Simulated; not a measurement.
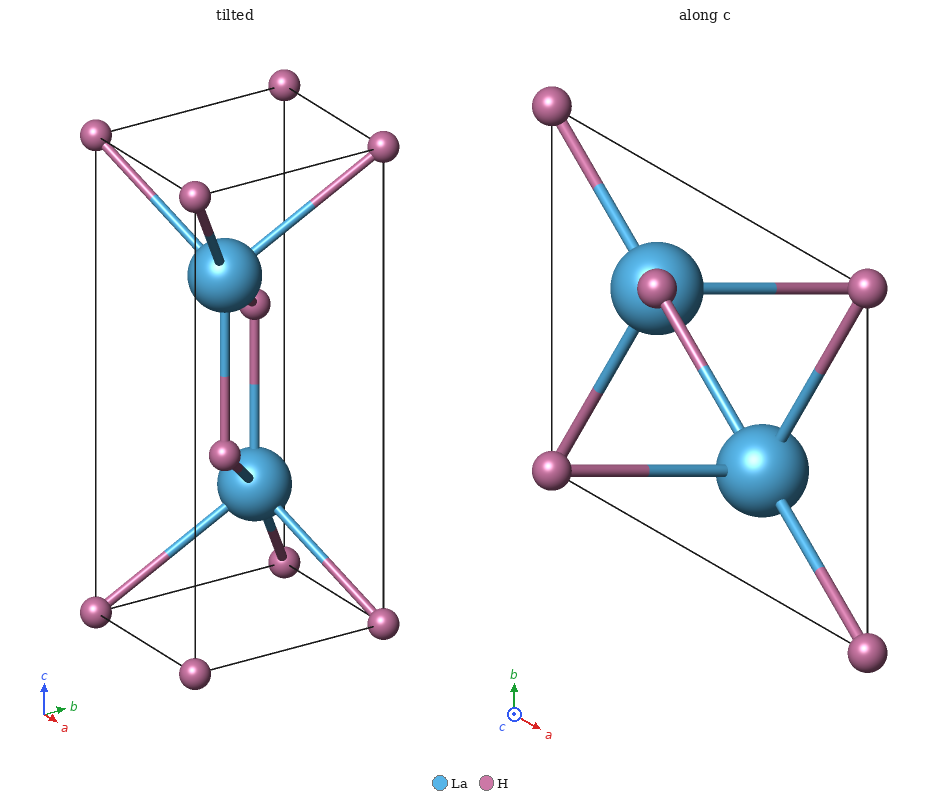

Ball-and-stick drawing of the structure, looking slightly off an axis and along the c axis. Atoms at the boundary of the conventional unit cell (the box) are drawn once for each face, edge or corner they touch. Cell: a = 3.84 Å, b = 3.84 Å, c = 6.43 Å, α = 90.00°, β = 90.00°, γ = 120.00°.

Source of the structure: a structure type filled with these elements by a generator (whether the compound takes this form wasn't checked). Earlier steps of the study may have refined or changed the cell and positions. The program was used for an electronic-structure calculation on it.

### What can be read from this drawing?

The formula is La2H3. The structure has P-3m1 (No. 164) symmetry and a primitive hexagonal lattice. Cell content: 2 La, 3 H, that is 1 formula unit. La bonds to seven H at about 2.4 to 2.7 Å. H takes two kinds of site: 2d with four La in a tetrahedral arrangement at about 2.4 Å; 1a with six La in an octahedral arrangement at about 2.7 Å. The bonds build a three-dimensional framework.

Level of theory: DFT PBE, scalar-relativistic, plane waves, PAW. Settings were a 420 eV plane-wave basis, a 12×12×6 sampling of the Brillouin zone, Gaussian smearing of 0.1 eV, no spin polarisation.

### What is the band gap, if any?

A metal: bands cross the Fermi level.

### What are the atomic charges by Bader's partition?

La +1.12 e; H -0.76 to -0.71 e.

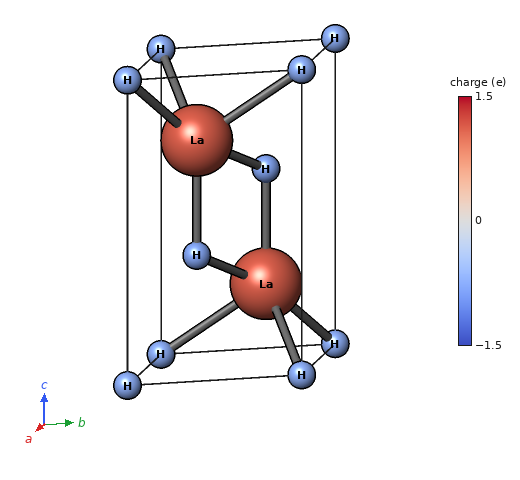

The atoms coloured by those charges. The run's cell of 5 atoms is drawn.

### Is this the optimised geometry for these settings?

Yes. All forces vanish to within 0.01 eV/Å. The pressure is 0.0 GPa, close to zero.

Time and hardware: the PBE single point behind this (5 atoms in its input) needed 68 s of wall time on one thread of Intel Xeon Platinum 8259CL (Skylake/Cascade Lake), with a peak memory of 0.58 GiB. Command: `dft run input.yaml --threads 1 --pin off --max-ram 2048MiB --backend cpu --events-out ev --progress --plain --runs-dir out`. The host was shared, and the program was a development build.
